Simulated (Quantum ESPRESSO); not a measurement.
**MgO (Periclase): phonons under pressure, with a fit**

Aim: pressure coefficients and Grüneisen parameters of the optical modes of MgO (Periclase).

Main program and level: Quantum ESPRESSO 7.5; DFT LDA, scalar-relativistic, plane waves, PseudoDojo norm-conserving pseudopotentials.

The database entry behind the starting cell differs from later determinations by our own check (about 0.1 % long), so it need not match the best structure at ambient conditions.

## 1. The relaxed structure

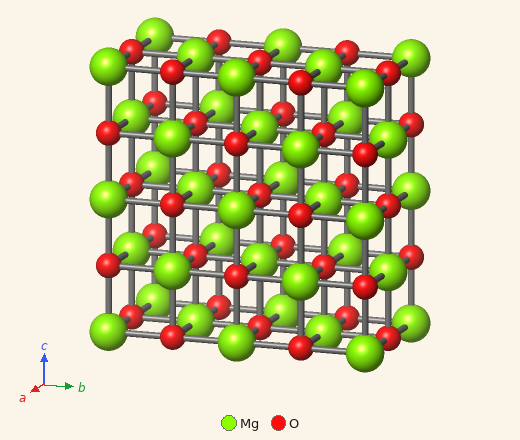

The cell as given, slightly off an axis (magnesium green, oxygen red). 1×2×2 cells are drawn. This picture shows the conventional cell, with its axes. Some periodic images of atoms are drawn too.

This is the cell after its relaxation at this level of theory, not the database cell from which that began.

## 2. Runs at several pressures

At each target pressure cell and atoms are relaxed, then the response at Γ is solved (no LO-TO term, no sum rule). Modes are followed by their symmetry labels, the optical ones numbered from below. Cutoff 92 Ry, k mesh 8×8×8. The relaxations use a cutoff a fifth higher.

From the response at 20 GPa:

Log:

```text
[banners, grids, parts of the stress and lines that vanish by symmetry left out]
Program PHONON v.7.5
     Reading xml data from directory:

[...]
Exchange-correlation= PW
                           (   1   4   0   0   0   0   0)
[...]
kinetic-energy cut-off    =      92.0000  Ry
     charge density cut-off    =     368.0000  Ry
     convergence threshold     =      1.0E-18
[...]
Exchange-correlation= PW
                           (   1   4   0   0   0   0   0)
[...]
q = (   0.0000000   0.0000000   0.0000000 )
     49 Sym.Ops. (with q -> -q+G )
     G cutoff =  270.3217  (  13323 G-vectors)     FFT grid: ( 36, 36, 36)
     number of k points=    29
[...]
Mode symmetry, O_h (m-3m)  point group:
[...]
Dielectric constant
[...]
End of electric fields calculation
          Dielectric constant in cartesian axis
          (       3.082966684      -0.000000000      -0.000000000 )
          (      -0.000000000       3.082966684       0.000000000 )
          (      -0.000000000       0.000000000       3.082966684 )
          Effective charges (d Force / dE) in cartesian axis without acoustic sum rule applied (asr)
           atom    1  Mg    Mean Z*:        1.93344
      Ex  (        1.93344       -0.00000       -0.00000 )
      Ey  (       -0.00000        1.93344       -0.00000 )
      Ez  (        0.00000       -0.00000        1.93344 )
           atom    2  O     Mean Z*:       -1.93302
      Ex  (       -1.93302       -0.00000        0.00000 )
      Ey  (       -0.00000       -1.93302       -0.00000 )
      Ez  (        0.00000       -0.00000       -1.93302 )
          Effective charges Sum: Mean:        0.00043
[...]
Effective charges (d Force / dE) in cartesian axis with asr applied:
           atom    1  Mg    Mean Z*:        1.93323
[...]
atom    2  O     Mean Z*:       -1.93323
[...]
Representation #   1 modes #   1   2   3
[...]
End of self-consistent calculation
     Convergence has been achieved
     Representation #   2 modes #   4   5   6
[...]
End of self-consistent calculation
     Convergence has been achieved
[...]
Dielectric constant in cartesian axis
          (       3.082966684      -0.000000000      -0.000000000 )
          (      -0.000000000       3.082966684       0.000000000 )
          (      -0.000000000       0.000000000       3.082966684 )
          Effective charges (d Force / dE) in cartesian axis without acoustic sum rule applied (asr)
           atom    1  Mg    Mean Z*:        1.93344
      Ex  (        1.93344       -0.00000       -0.00000 )
      Ey  (       -0.00000        1.93344       -0.00000 )
      Ez  (        0.00000       -0.00000        1.93344 )
           atom    2  O     Mean Z*:       -1.93302
      Ex  (       -1.93302       -0.00000        0.00000 )
      Ey  (       -0.00000       -1.93302       -0.00000 )
      Ez  (        0.00000       -0.00000       -1.93302 )
          Effective charges Sum: Mean:        0.00043
[...]
Effective charges (d Force / dE) in cartesian axis with asr applied:
           atom    1  Mg    Mean Z*:        1.93323
[...]
atom    2  O     Mean Z*:       -1.93323
[...]
q = (    0.000000000   0.000000000   0.000000000 )
[...]
freq (    1) =       0.075190 [THz] =       2.508065 [cm-1]
     freq (    2) =       0.075190 [THz] =       2.508065 [cm-1]
     freq (    3) =       0.075190 [THz] =       2.508065 [cm-1]
     freq (    4) =      15.059694 [THz] =     502.337305 [cm-1]
     freq (    5) =      15.059694 [THz] =     502.337305 [cm-1]
     freq (    6) =      15.059694 [THz] =     502.337305 [cm-1]
[...]
Mode symmetry, O_h (m-3m)  point group:
     freq (   1-   3) =          2.5  [cm-1]   --> T_1u G_15  G_4- I
     freq (   4-   6) =        502.3  [cm-1]   --> T_1u G_15  G_4- I

   JOB DONE.
```

The run near 4.0 GPa is held back.

```
pressure (GPa)  volume (Å³/atom)  T1u (cm⁻¹)
         -4.01             9.224      385.76
         -0.01             9.001      409.08
          3.99             8.803           ?
          7.99             8.626      450.15
         11.99             8.465      468.60
         15.99             8.318      485.94
         20.00             8.182      502.34
```

## 3. The fit

With u = ln(V/V₀), counted from the first relaxed cell, a cubic through P(u) has the slope −B at u = 0, which gives B = 172 GPa. Polynomials ln ω = ln ω₀ − γ u + c u² + d u³ through the other rows give γ, and the pressure coefficient is dω/dP = γ ω₀ / B. The held-back run has u = -0.0222.

```
mode  ω₀ (cm⁻¹)      γ      c     d  dω/dP (cm⁻¹/GPa)  secant from -4 to 8 GPa  predicted at 4.0 GPa
 T1u      409.1  2.342  -2.32  -3.6              5.56                     5.37                 430.4
```

## 4. The run that was held back

Log:

```text
[banners, grids, parts of the stress and lines that vanish by symmetry left out]
[banner, memory and clock lines left out]
Program PHONON v.7.5

[...]
Exchange-correlation= PW
                           (   1   4   0   0   0   0   0)
[...]
kinetic-energy cut-off    =      92.0000  Ry
     charge density cut-off    =     368.0000  Ry
     convergence threshold     =      1.0E-18
[...]
Exchange-correlation= PW
                           (   1   4   0   0   0   0   0)
[...]
q = (   0.0000000   0.0000000   0.0000000 )
     49 Sym.Ops. (with q -> -q+G )
     G cutoff =  283.8469  (  14163 G-vectors)     FFT grid: ( 36, 36, 36)
     number of k points=    29
[...]
Mode symmetry, O_h (m-3m)  point group:
[...]
Dielectric constant
[...]
End of electric fields calculation
          Dielectric constant in cartesian axis
          (       3.148235659       0.000000000       0.000000000 )
          (       0.000000000       3.148235659      -0.000000000 )
          (       0.000000000      -0.000000000       3.148235659 )
          Effective charges (d Force / dE) in cartesian axis without acoustic sum rule applied (asr)
           atom    1  Mg    Mean Z*:        1.96280
      Ex  (        1.96280        0.00000        0.00000 )
      Ey  (        0.00000        1.96280       -0.00000 )
      Ez  (        0.00000       -0.00000        1.96280 )
           atom    2  O     Mean Z*:       -1.96239
      Ex  (       -1.96239       -0.00000       -0.00000 )
      Ey  (       -0.00000       -1.96239        0.00000 )
      Ez  (       -0.00000        0.00000       -1.96239 )
[...]
Representation #   1 modes #   1   2   3
[...]
End of self-consistent calculation
     Convergence has been achieved
     Representation #   2 modes #   4   5   6
[...]
End of self-consistent calculation
     Convergence has been achieved
[...]
Dielectric constant in cartesian axis
          (       3.148235659       0.000000000       0.000000000 )
          (       0.000000000       3.148235659      -0.000000000 )
          (       0.000000000      -0.000000000       3.148235659 )
          Effective charges (d Force / dE) in cartesian axis without acoustic sum rule applied (asr)
           atom    1  Mg    Mean Z*:        1.96280
      Ex  (        1.96280        0.00000        0.00000 )
      Ey  (        0.00000        1.96280       -0.00000 )
      Ez  (        0.00000       -0.00000        1.96280 )
           atom    2  O     Mean Z*:       -1.96239
      Ex  (       -1.96239       -0.00000       -0.00000 )
      Ey  (       -0.00000       -1.96239        0.00000 )
      Ez  (       -0.00000        0.00000       -1.96239 )
          Effective charges Sum: Mean:        0.00041
[...]
Effective charges (d Force / dE) in cartesian axis with asr applied:
           atom    1  Mg    Mean Z*:        1.96260
[...]
atom    2  O     Mean Z*:       -1.96260
[...]
q = (    0.000000000   0.000000000   0.000000000 )
[...]
freq (    1) =       0.081779 [THz] =       2.727848 [cm-1]
     freq (    2) =       0.081779 [THz] =       2.727848 [cm-1]
     freq (    3) =       0.081779 [THz] =       2.727848 [cm-1]
     freq (    4) =      12.903274 [THz] =     430.406901 [cm-1]
     freq (    5) =      12.903274 [THz] =     430.406901 [cm-1]
     freq (    6) =      12.903274 [THz] =     430.406901 [cm-1]
[...]
Mode symmetry, O_h (m-3m)  point group:
     freq (   1-   3) =          2.7  [cm-1]   --> T_1u G_15  G_4- I
     freq (   4-   6) =        430.4  [cm-1]   --> T_1u G_15  G_4- I
```

It gives 430.41 (T1u) cm⁻¹; the miss is 0.00 cm⁻¹.

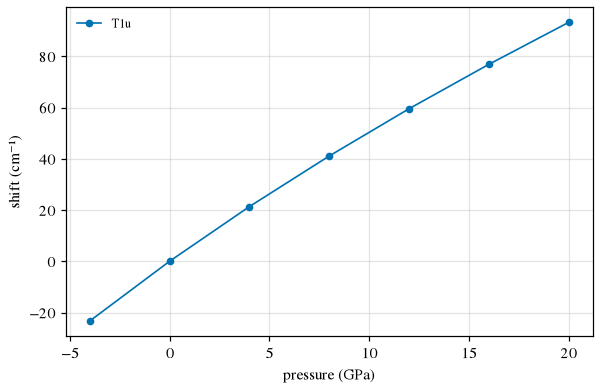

Shifts of the modes against pressure.

## 5. Results

```yaml
pressure_coefficient_of_t1u: 5.56 cm⁻¹/GPa
bulk_modulus: 172 GPa
```

The T1u mode of MgO (Periclase) shifts by 5.6 cm⁻¹ a GPa at zero pressure. These are harmonic values at zero temperature for the structure held in this symmetry; a run at Γ can't show instabilities elsewhere in the zone, and a change of phase was not looked for.

Measured cost of this study's runs, whether or not they are used above (LDA, MgO, 2 atoms, k-mesh 8×8×8, cutoff 92 Ry), all on 4 MPI ranks of Arm Neoverse V1, shared host:

| program | run | runs | wall time |
| --- | --- | --- | --- |
| Quantum ESPRESSO's pw.x | SCF | 7 | 3.6 to 4.1 s each |
| Quantum ESPRESSO's ph.x | phonons by linear response | 7 | 56 to 58 s each |

Each time is that of one step. Some steps read the files of earlier runs, which need not all be listed here.

[Host names and launcher messages were left out of these logs when they were recorded.]

[Logs are printed without paths, hosts, clocks, repeated set-up lines and the standing remarks that a program may print on its own settings, such as how far it seeks lower states.]

[Hosts, paths, dates, database ids (printed as entryN), source tags and the programs' standing remarks are cut or masked in the printed files.]
